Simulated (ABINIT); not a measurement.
SnO2 (Cassiterite), treated twice.

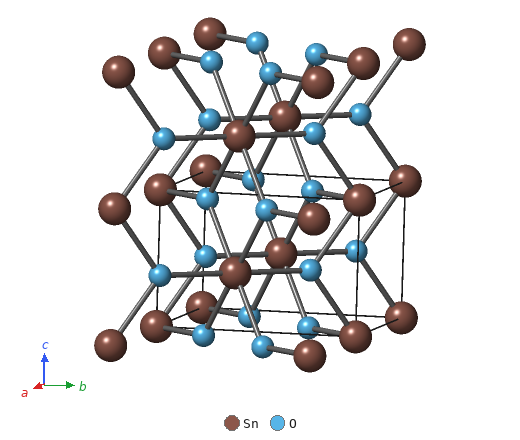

The structure (tin brown, oxygen blue). 2×1×2 cells are drawn. Some periodic images of atoms are drawn too.

The structure is tetragonal, space group P4_2/mnm (No. 136). Conventional cell: a = 4.738 Å, b = 4.738 Å, c = 3.187 Å, α = 90.00°, β = 90.00°, γ = 90.00°. Nearest to Sn lie 6 O at 2.05 to 2.06 Å. O has 3 Sn at 2.05 to 2.06 Å nearest. Farther neighbours and most contacts between anions are not listed.

```xyz
6
Lattice="4.7380 0.0000 0.0000 0.0000 4.7380 0.0000 0.0000 0.0000 3.1865" Properties=species:S:1:pos:R:3 pbc="T T T"
Sn    0.0000    0.0000    0.0000
Sn    2.3690    2.3690    1.5933
O     1.4550    1.4550    0.0000
O     0.9140    3.8240    1.5933
O     3.2830    3.2830    0.0000
O     3.8240    0.9140    1.5933
```

The cell and positions come from the Crystallography Open Database and are kept as given unless a step says otherwise.

The first (ABINIT, G0W0 on PBE, norm-conserving files, 4×4×4 mesh, 81 bands, screening to 106.1 eV, Godby-Needs plasmon pole) moved the gap on the mesh from 1.28 eV to 2.79 eV.

What gap does the second give (ABINIT, evGW0 on PBE, norm-conserving files, 4×4×4 mesh, 81 bands, screening to 106.1 eV, Godby-Needs plasmon pole, carried to self-consistency)?

3.01 eV, that is +0.22 eV from the first. Updating the levels in G widens the gap a little.

The 4×4×4 mesh is coarse for this cell, which bears on the long-range parts of exchange and screening.

The many-body steps are scalar-relativistic: spin-orbit coupling is not in them.

Wall times in the study that this comes from, which may hold more runs than are used here (ABINIT, PBE, SnO2, 6 atoms, cutoff 42 Ha), all on 8 MPI ranks of Arm Neoverse V2, shared host:

| run | k-mesh | bands | screening cutoff | frequencies | runs | wall time |
| --- | --- | --- | --- | --- | --- | --- |
| SCF | 4×4×6 | – | – | – | 1 | 35 s |
| states at fixed density | 4×4×4 | 89 | – | – | 1 | 44 s |
| screening | 4×4×4 | 81 | 3.9 Ha | plasmon pole | 1 | 79 s |
| G0W0 self-energy | 4×4×4 | 81 | 3.9 Ha | plasmon pole | 1 | 4.5 s |
| evGW0 self-energy, one cycle | 4×4×4 | 81 | 3.9 Ha | plasmon pole | 3 | 3.6 min each |

Each time is that of one step. Some steps read the files of earlier runs, which need not all be listed here.

[Paths, hosts, dates, memory and timing lines, banners, echoed tables and standing remarks are left out of the program output.]

[Logs are printed without paths, hosts, clocks, repeated set-up lines and the standing remarks that a program may print on its own settings, such as how far it seeks lower states.]

[Runs of the session that timed out or met a known fault of the program may be left out.]

[Hosts, paths, dates, database ids (printed as entryN), source tags and the programs' standing remarks are cut or masked in the printed files.]

[G0W0 gaps are taken among the corrected bands and points alone; a level outside them can change the order at an edge.]

[Where the unnamed code stands beside ABINIT at settings called matched, ABINIT's density can come from a denser mesh and the files from another edition; pairs whose starting gaps differed by over 0.03 eV were left out, so agreement reads better than it is.]
